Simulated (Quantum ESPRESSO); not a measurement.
**Bands by layer and vacuum level of bilayer T-MgI2**

How far below the vacuum do the levels of bilayer T-MgI2 lie, and where along the normal do they sit?

Program: Quantum ESPRESSO 7.5. Level of theory: DFT, PBEsol, plane waves, ultrasoft GBRV pseudopotentials, scalar-relativistic, in the first sound run; inputs show where later runs differ. Results are calculated unless marked as measured.

The database entry behind the starting cell has ideal inner coordinates that were not refined, so it need not match the best structure at ambient conditions.

### 1. The structure

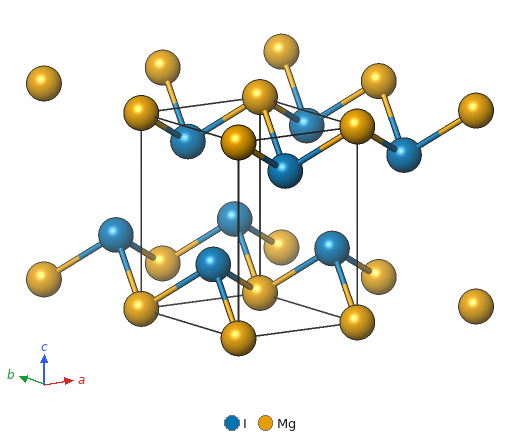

Start, viewed from a free direction; iodine blue, magnesium orange. 2×2×1 cells are drawn. Bonds to atoms that aren't drawn are left out. Some periodic images of atoms are drawn too.

### 2. The crystal that the slab is cut from: self-consistent run

The crystal itself, as given and without relaxation, is the reference for what the surface changes.

Input file scf.in:

```
&control
  calculation = 'scf'
  prefix = 'pes'
  outdir = './tmp'
  pseudo_dir = './pp'
  tprnfor = .true.
  tstress = .true.
/
&system
  ibrav = 0
  nat = 3
  ntyp = 2
  ecutwfc = 40.0
  ecutrho = 200.0
  occupations = 'smearing'
  nbnd = 24
  smearing = 'fd'
  degauss = 0.00147
/
&electrons
  conv_thr = 1.8e-08
  mixing_beta = 0.5
  electron_maxstep = 120
/
ATOMIC_SPECIES
I 126.9045 i_pbesol_v1.uspp.F.UPF
Mg 24.3050 mg_pbesol_v1.4.uspp.F.UPF
CELL_PARAMETERS angstrom
 4.140000000 0.000000000 0.000000000
 -2.070000000 3.585345172 0.000000000
 0.000000000 0.000000000 6.880000000
ATOMIC_POSITIONS crystal
I 0.666666667 0.333333333 0.750000000
I 0.333333333 0.666666667 0.250000000
Mg 0.000000000 0.000000000 0.000000000
K_POINTS automatic
12 12 4 0 0 0
```

Command:

```sh
> OMP_NUM_THREADS=1 mpirun -n 4 pw.x -nk 4 -in scf.in > scf.out
```

The program printed:

```text
Program PWSCF v.7.5 starts

     This program is part of the open-source Quantum ESPRESSO suite
     for quantum simulation of materials; please cite
         "P. Giannozzi et al., J. Phys.:Condens. Matter 21 395502 (2009);
         "P. Giannozzi et al., J. Phys.:Condens. Matter 29 465901 (2017);
         "P. Giannozzi et al., J. Chem. Phys. 152 154105 (2020);
          URL
     in publications or presentations arising from this work. More details at

     Parallel version (MPI & OpenMP), running on       4 processor cores
     Number of MPI processes:                 4
     Threads/MPI process:                     1

     MPI processes distributed on     1 nodes
     23804 MiB available memory on the printing compute node when the environment starts

     Current dimensions of program PWSCF are:
     Max number of different atomic species (ntypx) = 10
     Max number of k-points (npk) =  40000
     Max angular momentum in pseudopotentials (lmaxx) =  4
     Message from routine setup:
     using ibrav=0 with symmetry is DISCOURAGED, use correct ibrav instead

     K-points division:     npool     =       4
     Subspace diagonalization in iterative solution of the eigenvalue problem:
     a serial algorithm will be used

     G-vector sticks info
     --------------------
     sticks:   dense  smooth     PW     G-vecs:    dense   smooth      PW
     Sum         847     673    199                32969    23525    3851

     Using Slab Decomposition

     bravais-lattice index     =            0
     lattice parameter (alat)  =       7.8235  a.u.
     unit-cell volume          =     689.1541 (a.u.)^3
     number of atoms/cell      =            3
     number of atomic types    =            2
     number of electrons       =        24.00
     number of Kohn-Sham states=           24
     kinetic-energy cutoff     =      40.0000  Ry
     charge density cutoff     =     200.0000  Ry
     scf convergence threshold =      1.8E-08
     mixing beta               =       0.5000
     number of iterations used =            8  plain     mixing
     Exchange-correlation= SLA  PW   PSX  PSC
                           (   1   4  10   8   0   0   0)

     celldm(1)=   7.823466  celldm(2)=   0.000000  celldm(3)=   0.000000
     celldm(4)=   0.000000  celldm(5)=   0.000000  celldm(6)=   0.000000

     crystal axes: (cart. coord. in units of alat)
               a(1) = (   1.000000   0.000000   0.000000 )
               a(2) = (  -0.500000   0.866025   0.000000 )
               a(3) = (   0.000000   0.000000   1.661836 )

     reciprocal axes: (cart. coord. in units 2 pi/alat)
               b(1) = (  1.000000  0.577350 -0.000000 )
               b(2) = (  0.000000  1.154701  0.000000 )
               b(3) = (  0.000000 -0.000000  0.601744 )

     PseudoPot. # 1 for I  read from file:
     ./pp/i_pbesol_v1.uspp.F.UPF
     Pseudo is Ultrasoft + core correction, Zval =  7.0
     Generated by new atomic code, or converted to UPF format
     Using radial grid of  893 points,  6 beta functions with:
                l(1) =   0
                l(2) =   0
                l(3) =   1
                l(4) =   1
                l(5) =   2
                l(6) =   2
     Q(r) pseudized with  8 coefficients,  rinner =    1.500   1.500   1.500
                                                       1.500   1.500

     PseudoPot. # 2 for Mg read from file:
     ./pp/mg_pbesol_v1.4.uspp.F.UPF
     Pseudo is Ultrasoft, Zval = 10.0
     Generated by new atomic code, or converted to UPF format
     Using radial grid of  821 points,  7 beta functions with:
                l(1) =   0
                l(2) =   0
                l(3) =   0
                l(4) =   1
                l(5) =   1
                l(6) =   2
                l(7) =   2
     Q(r) pseudized with  8 coefficients,  rinner =    1.200   1.200   1.200
                                                       1.200   1.200

     atomic species   valence    mass     pseudopotential
     I                 7.00   126.90450     I ( 1.00)
     Mg               10.00    24.30500     Mg( 1.00)

     12 Sym. Ops., with inversion, found

   Cartesian axes

     site n.     atom                  positions (alat units)
         1        I      tau(   1) = (   0.5000000   0.2886751   1.2463768  )
         2        I      tau(   2) = (  -0.0000000   0.5773503   0.4154589  )
         3        Mg     tau(   3) = (   0.0000000   0.0000000   0.0000000  )

     number of k points=    69  Fermi-Dirac smearing, width (Ry)=  0.0015
                       cart. coord. in units 2pi/alat
        k(    1) = (   0.0000000   0.0000000   0.0000000), wk =   0.0034722
        k(    2) = (   0.0000000   0.0000000   0.1504360), wk =   0.0069444
        k(    3) = (   0.0000000   0.0000000  -0.3008721), wk =   0.0034722
        k(    4) = (   0.0000000   0.0962250   0.0000000), wk =   0.0208333
        k(    5) = (   0.0000000   0.0962250   0.1504360), wk =   0.0208333
        k(    6) = (   0.0000000   0.0962250  -0.3008721), wk =   0.0208333
        k(    7) = (   0.0000000   0.1924501   0.0000000), wk =   0.0208333
        k(    8) = (   0.0000000   0.1924501   0.1504360), wk =   0.0208333
        k(    9) = (   0.0000000   0.1924501  -0.3008721), wk =   0.0208333
        k(   10) = (   0.0000000   0.2886751   0.0000000), wk =   0.0208333
        k(   11) = (   0.0000000   0.2886751   0.1504360), wk =   0.0208333
        k(   12) = (   0.0000000   0.2886751  -0.3008721), wk =   0.0208333
        k(   13) = (   0.0000000   0.3849002   0.0000000), wk =   0.0208333
        k(   14) = (   0.0000000   0.3849002   0.1504360), wk =   0.0208333
        k(   15) = (   0.0000000   0.3849002  -0.3008721), wk =   0.0208333
        k(   16) = (   0.0000000   0.4811252   0.0000000), wk =   0.0208333
[...]
k(   62) = (   0.0000000   0.4811252  -0.1504360), wk =   0.0208333
        k(   63) = (  -0.0833333   0.2405626  -0.1504360), wk =   0.0416667
        k(   64) = (  -0.0833333   0.3367877  -0.1504360), wk =   0.0416667
        k(   65) = (  -0.0833333   0.4330127  -0.1504360), wk =   0.0416667
        k(   66) = (  -0.0833333   0.5292377  -0.1504360), wk =   0.0416667
        k(   67) = (  -0.1666667   0.3849002  -0.1504360), wk =   0.0416667
        k(   68) = (  -0.1666667   0.4811252  -0.1504360), wk =   0.0416667
        k(   69) = (  -0.2500000   0.5292377  -0.1504360), wk =   0.0416667

     Dense  grid:    32969 G-vectors     FFT dimensions: (  36,  36,  60)

     Smooth grid:    23525 G-vectors     FFT dimensions: (  32,  32,  54)

[...]
10.6825  11.2017  11.2017  12.2283  13.2356  13.2356  13.4781  14.2041

          k = 0.0000 0.0000-0.3009 (  2954 PWs)   bands (ev):

   -71.7380 -38.6910 -38.6910 -38.6876  -8.6923  -8.4411   0.4929   1.5842
     2.9475   2.9475   3.0669   3.0669   7.8105   7.9945   9.7644   9.7644
    10.8680  11.0292  11.0292  11.7755  13.2748  14.0073  14.0073  14.1467

          k = 0.0000 0.0962 0.0000 (  2937 PWs)   bands (ev):

   -71.7380 -38.6910 -38.6910 -38.6876  -8.8457  -8.1817  -0.3761   2.5180
     2.7294   2.9010   3.1499   3.1852   7.0343   8.2285   9.5442  10.0715
    10.8148  11.0980  11.5289  12.1438  12.6240  12.7573  14.0471  14.4127

          k = 0.0000 0.0962 0.1504 (  2925 PWs)   bands (ev):

   -71.7380 -38.6910 -38.6910 -38.6876  -8.7747  -8.2762  -0.0531   2.3617
     2.5804   2.7897   2.9929   3.1165   7.4974   8.2876   9.5851  10.0628
    10.6123  10.8899  11.2587  12.4535  12.9843  13.1318  13.5125  14.4383

          k = 0.0000 0.0962-0.3009 (  2936 PWs)   bands (ev):

   -71.7380 -38.6910 -38.6910 -38.6875  -8.6590  -8.4149   0.4925   1.5768
[...]
k = 0.0000 0.1925 0.0000 (  2923 PWs)   bands (ev):

[...]
k = 0.0000 0.1925 0.1504 (  2938 PWs)   bands (ev):

[...]
k = 0.0000 0.1925-0.3009 (  2928 PWs)   bands (ev):

[...]
k = 0.0000 0.2887 0.0000 (  2930 PWs)   bands (ev):

[...]
k = 0.0000 0.2887 0.1504 (  2945 PWs)   bands (ev):

[...]
k = 0.0000 0.2887-0.3009 (  2944 PWs)   bands (ev):

[...]
k = 0.0000 0.3849 0.0000 (  2928 PWs)   bands (ev):

[...]
k = 0.0000 0.3849 0.1504 (  2949 PWs)   bands (ev):

[...]
k = 0.0000 0.3849-0.3009 (  2954 PWs)   bands (ev):

[...]
k = 0.0000 0.4811 0.0000 (  2938 PWs)   bands (ev):

[...]
k = 0.0000 0.4811 0.1504 (  2942 PWs)   bands (ev):

[...]
k = 0.0000 0.4811-0.3009 (  2942 PWs)   bands (ev):

[...]
k = 0.0000-0.5774 0.0000 (  2930 PWs)   bands (ev):

[...]
k = 0.0000-0.5774 0.1504 (  2938 PWs)   bands (ev):

[...]
k = 0.0000-0.5774-0.3009 (  2944 PWs)   bands (ev):

[...]
k = 0.0833 0.1443 0.0000 (  2924 PWs)   bands (ev):

[...]
k = 0.0833 0.1443 0.1504 (  2926 PWs)   bands (ev):

[...]
k = 0.0833 0.1443-0.3009 (  2934 PWs)   bands (ev):

[...]
k = 0.0833 0.2406 0.0000 (  2932 PWs)   bands (ev):

[...]
k = 0.0833 0.2406 0.1504 (  2939 PWs)   bands (ev):

[...]
k = 0.0833 0.2406-0.3009 (  2942 PWs)   bands (ev):

[...]
k = 0.0833 0.3368-0.3009 (  2940 PWs)   bands (ev):

[...]
k = 0.0833 0.4330-0.3009 (  2944 PWs)   bands (ev):

[...]
k = 0.0833 0.5292-0.3009 (  2948 PWs)   bands (ev):

[...]
k = 0.1667 0.2887-0.3009 (  2930 PWs)   bands (ev):

[...]
k = 0.1667 0.3849-0.3009 (  2934 PWs)   bands (ev):

[...]
k = 0.1667 0.4811-0.3009 (  2952 PWs)   bands (ev):

[...]
k = 0.1667 0.5774 0.0000 (  2960 PWs)   bands (ev):

[...]
k = 0.1667 0.5774 0.1504 (  2953 PWs)   bands (ev):

[...]
k = 0.1667 0.5774-0.3009 (  2964 PWs)   bands (ev):

[...]
k = 0.2500 0.4330 0.0000 (  2944 PWs)   bands (ev):

[...]
k = 0.2500 0.4330 0.1504 (  2951 PWs)   bands (ev):

[...]
k = 0.2500 0.4330-0.3009 (  2962 PWs)   bands (ev):

[...]
k = 0.2500 0.5292 0.0000 (  2943 PWs)   bands (ev):

[...]
k = 0.2500 0.5292 0.1504 (  2958 PWs)   bands (ev):

[...]
k = 0.2500 0.5292-0.3009 (  2952 PWs)   bands (ev):

[...]
k = 0.3333 0.5774 0.0000 (  2928 PWs)   bands (ev):

[...]
k = 0.3333 0.5774 0.1504 (  2961 PWs)   bands (ev):

[...]
k = 0.3333 0.5774-0.3009 (  2982 PWs)   bands (ev):

[...]
k = 0.0000 0.0962-0.1504 (  2925 PWs)   bands (ev):

[...]
k = 0.0000 0.1925-0.1504 (  2938 PWs)   bands (ev):

[...]
k = 0.0000 0.2887-0.1504 (  2945 PWs)   bands (ev):

[...]
k = 0.0000 0.3849-0.1504 (  2949 PWs)   bands (ev):

[...]
k = 0.0000 0.4811-0.1504 (  2942 PWs)   bands (ev):

[...]
k =-0.0833 0.2406-0.1504 (  2939 PWs)   bands (ev):

[...]
k =-0.0833 0.3368-0.1504 (  2943 PWs)   bands (ev):

[...]
k =-0.0833 0.4330-0.1504 (  2945 PWs)   bands (ev):

[...]
k =-0.0833 0.5292-0.1504 (  2950 PWs)   bands (ev):

[...]
k =-0.1667 0.3849-0.1504 (  2942 PWs)   bands (ev):

[...]
1.4606   1.6847   2.2722   2.7379   7.6365   8.6780   9.5287  10.1181
    10.4176  10.9888  12.1728  12.8861  13.8892  15.0381  15.5513  15.8657

          k =-0.1667 0.4811-0.1504 (  2947 PWs)   bands (ev):

   -71.7380 -38.6918 -38.6914 -38.6874  -8.1544  -7.9858  -0.1128   0.2940
     1.3528   1.5688   2.1740   2.5952   7.3242   8.7569   9.3928   9.9185
    10.2443  11.9792  12.7956  13.0600  14.0279  15.0881  15.6941  16.4364

          k =-0.2500 0.5292-0.1504 (  2958 PWs)   bands (ev):

   -71.7380 -38.6918 -38.6915 -38.6874  -8.0635  -7.9771  -0.0757   0.4365
     0.8885   1.3496   2.1123   2.4662   7.3276   9.0621   9.6187  10.2216
    10.8778  11.8137  12.2440  12.9382  14.1347  14.3678  15.1624  16.3419

     the Fermi energy is     4.9766 ev

!    total energy              =    -255.60728770 Ry
     estimated scf accuracy    <          9.4E-09 Ry
     smearing contrib. (-TS)   =       0.00000000 Ry
     internal energy E=F+TS    =    -255.60728770 Ry

     The total energy is F=E-TS. E is the sum of the following terms:
     one-electron contribution =    -129.31330824 Ry
     hartree contribution      =      68.42417503 Ry
     xc contribution           =    -112.42607332 Ry
     ewald contribution        =     -82.29208117 Ry

     convergence has been achieved in   7 iterations

     Forces acting on atoms (cartesian axes, Ry/au):

     atom    1 type  1   force =     0.00000000    0.00000000    0.01141221
     atom    2 type  1   force =     0.00000000    0.00000000   -0.01141221
     atom    3 type  2   force =     0.00000000   -0.00000000    0.00000000

     Total force =     0.016139     Total SCF correction =     0.000147

     Computing stress (Cartesian axis) and pressure

          total   stress  (Ry/bohr**3)                   (kbar)     P=       -8.19
  -0.00004561   0.00000000   0.00000000           -6.71        0.00        0.00
   0.00000000  -0.00004561   0.00000000            0.00       -6.71        0.00
   0.00000000   0.00000000  -0.00007590            0.00        0.00      -11.17

     XML data file, charge density, pseudopotentials, collected wavefunctions

     Called by init_run:

     Called by electrons:

     Called by c_bands:

     Called by *egterg:

     Called by h_psi:
                                        0.00s GPU  (     661 calls)

     General routines

     Parallel routines

=------------------------------------------------------------------------------=
   JOB DONE.
=------------------------------------------------------------------------------=
```

Elapsed: 18 s, on 4 MPI ranks of Arm Neoverse V1, shared host.

Numbers from this step:

* free energy: -3477.7143 eV
* Fermi energy: 4.977 eV
* pressure: -0.819 GPa
* gap on the k-mesh: 3.434 eV

At this level the gap is 3.43 eV on the k-mesh of the self-consistent run, which can miss the band edges.

(Part 1 of 8 ends here.)

[Logs are printed without paths, hosts, clocks, repeated set-up lines and the standing remarks that a program may print on its own settings, such as how far it seeks lower states.]

[Hosts, paths, dates, database ids (printed as entryN), source tags and the programs' standing remarks are cut or masked in the printed files.]

[Maps of the electrostatic potential energy from the unnamed code leave out the sawtooth potential of an applied field or a dipole correction, so their vacuum need not be flat; work functions include it.]
